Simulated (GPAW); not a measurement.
# The Se K edge of MgSe beside the emission into the same level

MgSe (space group F4̄3m, No. 216), a = 5.938 Å. The nearest neighbours of the Se atom in question are four Mg at 2.57 Å. The Se K edge was computed with LDA in GPAW, from dipole transitions into the empty bands. The core level stays filled, so the final states are those of the ground state. The lines are broadened by a Gaussian of 2.33 eV full width that widens to 3.5 eV at 25 eV.

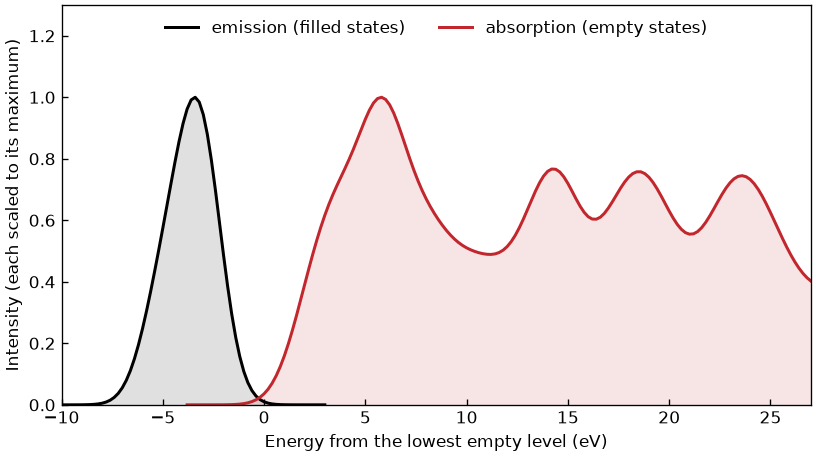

The emission is strongest 3.4 eV below the lowest empty level, the absorption 5.8 eV above it. Between them lies the band gap, 2.4 eV on the mesh used (too small, as usual with LDA). Both parts show the p character at the Se atom: emission that of the filled bands, absorption that of the empty ones. Such bands belong to the neighbours as well. The missing core hole would change the absorption, in the first few eV most of all. MgSe normally takes another structure (Fm3̄m).

Run times and hardware (GPAW, LDA, MgSe, 2 atoms, k-mesh 7×7×7, cutoff 430 eV), all on 4 MPI ranks of Intel Xeon 6975P-C (Granite Rapids), shared host:

| run | spectrum's k-mesh | empty bands | wall time |
| --- | --- | --- | --- |
| SCF | – | – | 3.8 s |
| core-level spectrum | 6×6×6 | 34 | 10 s |
